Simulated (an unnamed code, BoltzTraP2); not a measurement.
# Strain and the band edges of AlN

What does a small strain do to the gap and valleys of AlN?

Method: DFT LDA, scalar-relativistic, plane waves, PAW, in the unnamed code.

The database entry behind the starting cell differs from later determinations by our own check (inner coordinate u about 0.002 short), so it need not match the best structure at ambient conditions.

### Step 1. The starting structure

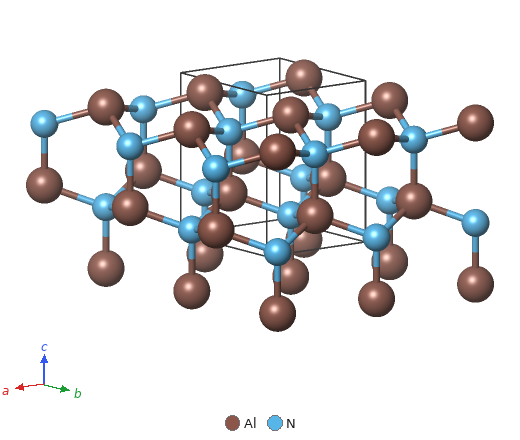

The cell as given, from a free direction (aluminium brown, nitrogen blue). 3×3×1 cells are drawn. Some periodic images of atoms are drawn too.

As a file:

```
Al N
1.0
     3.11300    0.00000    0.00000
    -1.55650    2.69594    0.00000
     0.00000    0.00000    4.98100
Al N
2 2
Direct
  0.33333 0.66667 0.00000
  0.66667 0.33333 0.50000
  0.33333 0.66667 0.38000
  0.66667 0.33333 0.88000
```

### Step 2. The cell as tabulated

The cell keeps its given size, so that the results do not carry the functional's error in volume. The ions relax in it.

Contents of input.yaml:

```yaml
crystal:
  lattice:
    - [3.113, 0.0, 0.0]
    - [-1.5565, 2.695937, 0.0]
    - [0.0, 0.0, 4.981]
  atoms:
    - { symbol: Al, position: [0.333333, 0.666667, 0.0] }
    - { symbol: Al, position: [0.666667, 0.333333, 0.5] }
    - { symbol: "N", position: [0.333333, 0.666667, 0.38] }
    - { symbol: "N", position: [0.666667, 0.333333, 0.88] }
kpoints:
  mp_grid: { grid: [9, 9, 6] }
hamiltonian:
  xc: lda
scf:
  occupations: { method: gaussian, width: 0.02 }
output:
  forces: true
  stress: true
  eigenvalues: true
  populations: true
relax:
  adjacent_minimum: "off"
  f_tol: 0.001
  max_steps: 60
```

The run is started by

```sh
dft run input.yaml --threads 4 --pin off --max-ram 9216MiB --backend cpu --events-out ev --progress --plain --runs-dir out
```

Numbers of over 12 decimals in the logs are rounded to 6 here.

What it wrote:

```text
[...]
atoms:
    - { symbol: Al, position: [0.333333, 0.666667, -0.000933049] }
    - { symbol: Al, position: [0.666667, 0.333333, 0.499067] }
    - { symbol: N, position: [0.333333, 0.666667, 0.380933] }
    - { symbol: N, position: [0.666667, 0.333333, 0.880933] }
--- Löwdin populations: 4 sites ---
  site symbol       q [e]
     0     Al      1.9326
     1     Al      1.9326
     2      N      6.0035
     3      N      6.0035
  spilling = 0.007985 (of n_electrons = 16.000000)
[key lines of the parts left out:]
SCF converged after 7 iterations
Free energy (F): -1779.699798 eV
Fermi energy:    8.957650 eV
P = ⅓ Tr σ = -4.6895 GPa (-46.895 kbar)
```

Wall time 3.3 s (4 threads of Arm Neoverse V1, shared host); peak memory 0.34 GiB; 12 s of CPU time.

Relaxation path:

| step | energy less that of the first step (eV) | largest force component (eV/Å) |
| --- | --- | --- |
| 1 | 0.0000 | 0.1166 |
| 2 | -0.0005 | 0.0864 |
| 3 | -0.0011 | 0.0020 |
| 4 | -0.0011 | 0.0020 |
| 5 | -0.0011 | 0.0000 |

Forces are held to the 12 operations that the run works with; a distortion that breaks them can't arise in this run.

Numbers from this step:

```yaml
free_energy: -1779.6998 eV
pressure: -4.690 GPa
energy_per_atom: -444.9249 eV
volume_per_atom: 10.45 Å³
vbm_k: 0, 0, 0
cbm_k: 0, 0, 0
gap_on_the_ground_state_mesh: 4.211 eV
direct_gap_on_the_ground_state_mesh: 4.211 eV
```

The relaxation ends 0.3 meV an atom lower, with a largest force component of 2.2e-5 eV/Å.

### Step 3. Curvature at the band edges

Central differences along 13 directions give the curvature at each extremum. Two step lengths are used, which the caption names.

Contents of input.yaml:

```yaml
crystal:
  lattice:
    - [3.1129999527, 0.0, 0.0]
    - [-1.5564999763, 2.695937041, 0.0]
    - [0.0, 0.0, 4.981]
  atoms:
    - { symbol: Al, position: [0.3333333333, 0.6666666667, -0.0009330494] }
    - { symbol: Al, position: [0.6666666667, 0.3333333333, 0.4990669506] }
    - { symbol: "N", position: [0.3333333333, 0.6666666667, 0.3809330494] }
    - { symbol: "N", position: [0.6666666667, 0.3333333333, 0.8809330494] }
kpoints:
  mp_grid: { grid: [9, 9, 6] }
hamiltonian:
  xc: lda
scf:
  occupations: { method: gaussian, width: 0.01 }
  n_extra_bands: 10
output:
  eigenvalues: true
  eigenstates:
    kpoints:
      - [0.0, 0.0, 0.0]
      - [0.003963595, -0.001981797, 0.0]
      - [0.0, 0.003432574, 0.0]
      - [0.0, 0.0, 0.006342006]
      - [0.002802685, 0.001025854, 0.0]
      - [0.002802685, -0.003828538, 0.0]
      - [0.002802685, -0.001401342, 0.004484476]
      - [0.002802685, -0.001401342, -0.004484476]
      [... 204 more points cut here ...]
checkpoint:
  read: start.run
  write: ck
  compress: false
  write_wavefunctions: false
  write_every: 100000
```

What it wrote:

```text
[...]
Crystal: 4 atoms, lattice volume = 41.803 Å³
Basis set: ecut = 420 eV, 809 PW (Γ)
Bands: 18, of which v1, the nominal top of the filled ones, is band 8 counted from 1 (7 counted from 0)
Symmetry: 12 space group operations
[...]
k-points: 48 of 486 (time reversal used)
[...]
--- Band table (eV; the first three rows and the last of 48) ---
  k-point 0: bands = [... 4 lower, 5.9764, 6.6310, 6.6310, 6.8522, 11.0631, 13.3840, 17.3212, 17.7949, ... 6 higher]
  k-point 1: bands = [... 4 lower, 6.0183, 6.2543, 6.5844, 6.5844, 11.5458, 13.4571, 17.1440, 17.7652, ... 6 higher]
  k-point 2: bands = [... 4 lower, 6.1328, 6.1328, 6.4597, 6.4597, 12.4764, 13.5409, 16.8516, 17.8059, ... 6 higher]
  k-point 47: bands = [... 4 lower, 2.9548, 2.9548, 6.0510, 6.0510, 14.1383, 14.1383, 14.5513, 14.5513, ... 6 higher]
[key lines of the parts left out:]
SCF converged after 6 iterations
Free energy (F): -1779.699798 eV
Fermi energy:    8.957650 eV
```

Wall time 3.4 s (4 threads); peak memory 0.32 GiB.

Numbers from this step:

* gap: 4.211 eV
* least direct gap at the extrema: 4.211 eV

Principal masses from central differences at 0.008 and 0.03 1/Å; none where several bands meet, where no mass tensor could be fitted or where the gap at the point is too small for a parabola. Band extrema:

| band | point | k1 | k2 | k3 | valleys in the zone | degeneracy | E - E_VBM (eV) | direct gap there (eV) | m1 (m_e) | m2 (m_e) | m3 (m_e) | DOS mass of one valley (m_e) | conductivity mass (m_e) | non-parabolicity (1/eV) |
| --- | --- | --- | --- | --- | --- | --- | --- | --- | --- | --- | --- | --- | --- | --- |
| conduction | Γ | 0 | 0 | 0 | 1 | 1 | 4.211 | 4.211 | 0.299 | 0.31 | 0.31 | 0.306 | 0.306 | - |
| conduction | (0,-0.5,0.34) | 0 | -0.5 | 0.3353 | 6 | 1 | 4.849 | 5.936 | 0.4 | 0.441 | 0.816 | 0.524 | 0.501 | - |
| conduction | K | 0.3333 | 0.3333 | 0 | 2 | 1 | 4.916 | 7.321 | 0.394 | 0.641 | 0.642 | 0.545 | 0.53 | - |
| valence | Γ | 0 | 0 | 0 | 1 | 1 | 0 | 4.211 | 0.233 | 2.44 | 2.44 | 1.12 | 0.588 | - |

The refined gap is 4.211 eV, within a few meV of the value on the ground-state mesh.

### Step 4. Strained cell: uniform, +0.5 %

Uniform scaling of the cell gives the volume potentials and the stiffness against it.

The cell differs from the one that the last finished run ended in (a 3.113 → 3.129 Å, b 3.113 → 3.129 Å, c 4.981 → 5.006 Å).

Contents of input.yaml:

```yaml
crystal:
  lattice:
    - [3.1285649524, 0.0, 0.0]
    - [-1.5642824762, 2.7094167262, 0.0]
    - [0.0, 0.0, 5.005905]
  atoms:
    - { symbol: Al, position: [0.3333333333, 0.6666666667, -0.0009330494] }
    - { symbol: Al, position: [0.6666666667, 0.3333333333, 0.4990669506] }
    - { symbol: "N", position: [0.3333333333, 0.6666666667, 0.3809330494] }
    - { symbol: "N", position: [0.6666666667, 0.3333333333, 0.8809330494] }
kpoints:
  mp_grid: { grid: [6, 6, 4] }
hamiltonian:
  xc: lda
scf:
  occupations: { method: gaussian, width: 0.01 }
  n_extra_bands: 7
output:
  forces: true
  stress: true
  eigenvalues: true
  eigenstates:
    kpoints:
      - [0.0, 0.0, 0.0]
      - [0.5, 0.5, -0.335347908]
      - [0.0, 0.5, -0.335347908]
      - [0.5, 0.0, -0.335347908]
      - [0.0, 0.0, 0.0]
  write_potential: true
  volumetric_format: npy
relax:
  adjacent_minimum: "off"
  f_tol: 0.002
  max_steps: 30
```

What it wrote:

```text
[...]
Crystal: 4 atoms, lattice volume = 42.433 Å³
Basis set: ecut = 420 eV, 833 PW (Γ)
Bands: 15, of which v1, the nominal top of the filled ones, is band 8 counted from 1 (7 counted from 0)
Symmetry: 12 space group operations
[...]
k-points: 21 of 144 (time reversal used)
[...]
--- Relaxed structure (3 steps of the walk, 3 accepted, 0 SCFs on fresh bases) ---
  F+E_penalty+E_count = -1779.67445685 eV   max|allowed force component| = 1.843e-7 eV/Å
  atoms:
    - { symbol: Al, position: [0.333333, 0.666667, -0.000887752] }
    - { symbol: Al, position: [0.666667, 0.333333, 0.499112] }
    - { symbol: N, position: [0.333333, 0.666667, 0.380888] }
    - { symbol: N, position: [0.666667, 0.333333, 0.880888] }
[key lines of the parts left out:]
SCF converged after 7 iterations
Free energy (F): -1779.674457 eV
Fermi energy:    8.733645 eV
P = ⅓ Tr σ = -7.4915 GPa (-74.915 kbar)
```

The job ended after 1.4 s (4 threads; peak memory 0.3 GiB; 4.7 s of CPU time).

Hardly anything moved in the relaxation; the energy changed by under 0.2 meV an atom.

A gap read on the k-mesh alone can miss the band edges.

From the run's Fermi level; bands 1 to 8 are filled. Levels at the listed points:

| k1 | k2 | k3 | band 6 (eV) | band 7 (eV) | band 8 (eV) | band 9 (eV) | band 10 (eV) | band 11 (eV) |
| --- | --- | --- | --- | --- | --- | --- | --- | --- |
| 0 | 0 | 0 | -2.256 | -2.256 | -2.041 | 2.041 | 4.363 | 8.31 |
| 0.5 | 0.5 | -0.3353 | -3.829 | -3.149 | -3.115 | 2.765 | 3.604 | 6.746 |
| 0 | 0.5 | -0.3353 | -3.829 | -3.149 | -3.115 | 2.765 | 3.604 | 6.746 |
| 0.5 | 0 | -0.3353 | -3.829 | -3.149 | -3.115 | 2.765 | 3.604 | 6.746 |
| 0 | 0 | 0 | -2.256 | -2.256 | -2.041 | 2.041 | 4.363 | 8.31 |

The pressure is -7.49 GPa.

### Step 5. Strained cell: uniform, -0.5 %

The same strain reversed: the difference of the two runs gives the linear term.

The cell differs from the one that the last finished run ended in (a 3.129 → 3.097 Å, b 3.129 → 3.097 Å, c 5.006 → 4.956 Å).

Changes to input.yaml since step 4:

```diff
@@ -2,5 +2,5 @@
   lattice:
-    - [3.1285649524, 0.0, 0.0]
-    - [-1.5642824762, 2.7094167262, 0.0]
-    - [0.0, 0.0, 5.005905]
+    - [3.0974349529, 0.0, 0.0]
+    - [-1.5487174765, 2.6824573558, 0.0]
+    - [0.0, 0.0, 4.956095]
   atoms:
```

What it wrote:

```text
[...]
Crystal: 4 atoms, lattice volume = 41.179 Å³
Basis set: ecut = 420 eV, 785 PW (Γ)
Bands: 15, of which v1, the nominal top of the filled ones, is band 8 counted from 1 (7 counted from 0)
Symmetry: 12 space group operations
[...]
k-points: 21 of 144 (time reversal used)
[...]
--- Relaxed structure (3 steps of the walk, 3 accepted, 0 SCFs on fresh bases) ---
  F+E_penalty+E_count = -1779.71092472 eV   max|allowed force component| = 5.713e-6 eV/Å
  atoms:
    - { symbol: Al, position: [0.333333, 0.666667, -0.000993157] }
    - { symbol: Al, position: [0.666667, 0.333333, 0.499007] }
    - { symbol: N, position: [0.333333, 0.666667, 0.380993] }
    - { symbol: N, position: [0.666667, 0.333333, 0.880993] }
[key lines of the parts left out:]
SCF converged after 7 iterations
Free energy (F): -1779.710925 eV
Fermi energy:    9.186312 eV
P = ⅓ Tr σ = -1.7221 GPa (-17.221 kbar)
```

Run time: 1.5 s. Hardware: 4 threads; peak memory 0.3 GiB; 4.8 s of CPU time.

Hardly anything moved in the relaxation; the energy changed by under 0.2 meV an atom.

From the run's Fermi level; bands 1 to 8 are filled. Levels at the listed points:

| k1 | k2 | k3 | band 6 (eV) | band 7 (eV) | band 8 (eV) | band 9 (eV) | band 10 (eV) | band 11 (eV) |
| --- | --- | --- | --- | --- | --- | --- | --- | --- |
| 0 | 0 | 0 | -2.398 | -2.398 | -2.171 | 2.171 | 4.49 | 8.419 |
| 0.5 | 0.5 | -0.3353 | -3.998 | -3.304 | -3.27 | 2.72 | 3.578 | 6.801 |
| 0 | 0.5 | -0.3353 | -3.998 | -3.304 | -3.27 | 2.72 | 3.578 | 6.801 |
| 0.5 | 0 | -0.3353 | -3.998 | -3.304 | -3.27 | 2.72 | 3.578 | 6.801 |
| 0 | 0 | 0 | -2.398 | -2.398 | -2.171 | 2.171 | 4.49 | 8.419 |

The pressure is -1.72 GPa.

### Step 6. Strained cell: along x, +0.5 %

A stretch along x gives the potentials and stresses for that axis.

The cell differs from the one that the last finished run ended in (a 3.097 → 3.129 Å, b 3.097 → 3.117 Å, c 4.956 → 4.981 Å).

Changes to input.yaml since step 5:

```diff
@@ -2,5 +2,5 @@
   lattice:
-    - [3.0974349529, 0.0, 0.0]
-    - [-1.5487174765, 2.6824573558, 0.0]
-    - [0.0, 0.0, 4.956095]
+    - [3.1285649524, 0.0, 0.0]
+    - [-1.5642824762, 2.695937041, 0.0]
+    - [0.0, 0.0, 4.981]
   atoms:
```

What it wrote:

```text
[...]
Crystal: 4 atoms, lattice volume = 42.012 Å³
Basis set: ecut = 420 eV, 825 PW (Γ)
Bands: 15, of which v1, the nominal top of the filled ones, is band 8 counted from 1 (7 counted from 0)
Symmetry: 4 space group operations
[...]
k-points: 39 of 144 (time reversal used)
[...]
--- Relaxed structure (3 steps of the walk, 3 accepted, 0 SCFs on fresh bases) ---
  F+E_penalty+E_count = -1779.69086977 eV   max|allowed force component| = 1.968e-4 eV/Å
  atoms:
    - { symbol: Al, position: [0.333192, 0.666384, -0.00114425] }
    - { symbol: Al, position: [0.666808, 0.333616, 0.498856] }
    - { symbol: N, position: [0.332873, 0.665747, 0.381144] }
    - { symbol: N, position: [0.667127, 0.334253, 0.881144] }
[key lines of the parts left out:]
SCF converged after 6 iterations
Free energy (F): -1779.690870 eV
Fermi energy:    8.891577 eV
P = ⅓ Tr σ = -5.6795 GPa (-56.795 kbar)
```

Run time: 2.1 s. Hardware: 4 threads; peak memory 0.32 GiB; 7.5 s of CPU time.

No atom moved by 0.005 Å in the relaxation.

From the run's Fermi level; bands 1 to 8 are filled. Levels at the listed points:

| k1 | k2 | k3 | band 6 (eV) | band 7 (eV) | band 8 (eV) | band 9 (eV) | band 10 (eV) | band 11 (eV) |
| --- | --- | --- | --- | --- | --- | --- | --- | --- |
| 0 | 0 | 0 | -2.333 | -2.301 | -2.077 | 2.077 | 4.373 | 8.354 |
| 0.5 | 0.5 | -0.3353 | -3.884 | -3.197 | -3.166 | 2.757 | 3.6 | 6.764 |
| 0 | 0.5 | -0.3353 | -3.939 | -3.245 | -3.161 | 2.743 | 3.562 | 6.76 |
| 0.5 | 0 | -0.3353 | -3.884 | -3.197 | -3.166 | 2.757 | 3.6 | 6.764 |
| 0 | 0 | 0 | -2.333 | -2.301 | -2.077 | 2.077 | 4.373 | 8.354 |

### Step 7. Strained cell: along x, -0.5 %

The same strain reversed: the difference of the two runs gives the linear term.

The cell differs from the one that the last finished run ended in (a 3.129 → 3.097 Å, b 3.117 → 3.109 Å, γ 120.1 → 119.9°).

Changes to input.yaml since step 6:

```diff
@@ -2,4 +2,4 @@
   lattice:
-    - [3.1285649524, 0.0, 0.0]
-    - [-1.5642824762, 2.695937041, 0.0]
+    - [3.0974349529, 0.0, 0.0]
+    - [-1.5487174765, 2.695937041, 0.0]
     - [0.0, 0.0, 4.981]
```

What it wrote:

```text
[...]
Crystal: 4 atoms, lattice volume = 41.594 Å³
Basis set: ecut = 420 eV, 801 PW (Γ)
Bands: 15, of which v1, the nominal top of the filled ones, is band 8 counted from 1 (7 counted from 0)
Symmetry: 4 space group operations
[...]
k-points: 39 of 144 (time reversal used)
[...]
--- Relaxed structure (4 steps of the walk, 4 accepted, 0 SCFs on fresh bases) ---
  F+E_penalty+E_count = -1779.70356001 eV   max|allowed force component| = 1.369e-4 eV/Å
  atoms:
    - { symbol: Al, position: [0.333485, 0.666971, -0.000733527] }
    - { symbol: Al, position: [0.666515, 0.333029, 0.499266] }
    - { symbol: N, position: [0.333792, 0.667585, 0.380734] }
    - { symbol: N, position: [0.666208, 0.332415, 0.880734] }
[key lines of the parts left out:]
SCF converged after 7 iterations
Free energy (F): -1779.703560 eV
Fermi energy:    9.024912 eV
P = ⅓ Tr σ = -3.6991 GPa (-36.991 kbar)
```

The job ended after 2.8 s (4 threads; peak memory 0.32 GiB).

No atom moved by 0.005 Å in the relaxation.

From the run's Fermi level; bands 1 to 8 are filled. Levels at the listed points:

| k1 | k2 | k3 | band 6 (eV) | band 7 (eV) | band 8 (eV) | band 9 (eV) | band 10 (eV) | band 11 (eV) |
| --- | --- | --- | --- | --- | --- | --- | --- | --- |
| 0 | 0 | 0 | -2.352 | -2.319 | -2.133 | 2.133 | 4.478 | 8.373 |
| 0.5 | 0.5 | -0.3353 | -3.941 | -3.255 | -3.218 | 2.728 | 3.583 | 6.784 |
| 0 | 0.5 | -0.3353 | -3.885 | -3.224 | -3.205 | 2.742 | 3.619 | 6.79 |
| 0.5 | 0 | -0.3353 | -3.941 | -3.255 | -3.218 | 2.728 | 3.583 | 6.784 |
| 0 | 0 | 0 | -2.352 | -2.319 | -2.133 | 2.133 | 4.478 | 8.373 |

### Step 8. Strained cell: along z, +0.5 %

A stretch along z gives the potentials and stresses for that axis.

The cell differs from the one that the last finished run ended in (a 3.097 → 3.113 Å, c 4.981 → 5.006 Å; other edges change by under 0.2 %).

Changes to input.yaml since step 7:

```diff
@@ -2,5 +2,5 @@
   lattice:
-    - [3.0974349529, 0.0, 0.0]
-    - [-1.5487174765, 2.695937041, 0.0]
-    - [0.0, 0.0, 4.981]
+    - [3.1129999527, 0.0, 0.0]
+    - [-1.5564999763, 2.695937041, 0.0]
+    - [0.0, 0.0, 5.005905]
   atoms:
```

What it wrote:

```text
[...]
Crystal: 4 atoms, lattice volume = 42.012 Å³
Basis set: ecut = 420 eV, 833 PW (Γ)
Bands: 15, of which v1, the nominal top of the filled ones, is band 8 counted from 1 (7 counted from 0)
Symmetry: 12 space group operations
[...]
k-points: 21 of 144 (time reversal used)
[...]
--- Relaxed structure (3 steps of the walk, 3 accepted, 0 SCFs on fresh bases) ---
  F+E_penalty+E_count = -1779.69144359 eV   max|allowed force component| = 4.498e-4 eV/Å
  atoms:
    - { symbol: Al, position: [0.333333, 0.666667, -0.000485411] }
    - { symbol: Al, position: [0.666667, 0.333333, 0.499515] }
    - { symbol: N, position: [0.333333, 0.666667, 0.380485] }
    - { symbol: N, position: [0.666667, 0.333333, 0.880485] }
[key lines of the parts left out:]
SCF converged after 6 iterations
Free energy (F): -1779.691444 eV
Fermi energy:    8.865021 eV
P = ⅓ Tr σ = -5.5944 GPa (-55.944 kbar)
```

Elapsed: 1.4 s, on 4 threads; peak memory 0.3 GiB; 4.6 s of CPU time.

From the run's Fermi level; bands 1 to 8 are filled. Levels at the listed points:

| k1 | k2 | k3 | band 6 (eV) | band 7 (eV) | band 8 (eV) | band 9 (eV) | band 10 (eV) | band 11 (eV) |
| --- | --- | --- | --- | --- | --- | --- | --- | --- |
| 0 | 0 | 0 | -2.274 | -2.274 | -2.096 | 2.096 | 4.468 | 8.329 |
| 0.5 | 0.5 | -0.3353 | -3.847 | -3.174 | -3.17 | 2.746 | 3.612 | 6.771 |
| 0 | 0.5 | -0.3353 | -3.847 | -3.174 | -3.17 | 2.746 | 3.612 | 6.771 |
| 0.5 | 0 | -0.3353 | -3.847 | -3.174 | -3.17 | 2.746 | 3.612 | 6.771 |
| 0 | 0 | 0 | -2.274 | -2.274 | -2.096 | 2.096 | 4.468 | 8.329 |

(Continued in part 2 of 2.)

[Launcher and loader lines and one remark on files are left out of these logs.]

[Logs are printed without paths, hosts, clocks, repeated set-up lines and the standing remarks that a program may print on its own settings, such as how far it seeks lower states.]

[Hosts, paths, dates, database ids (printed as entryN), source tags and the programs' standing remarks are cut or masked in the printed files.]
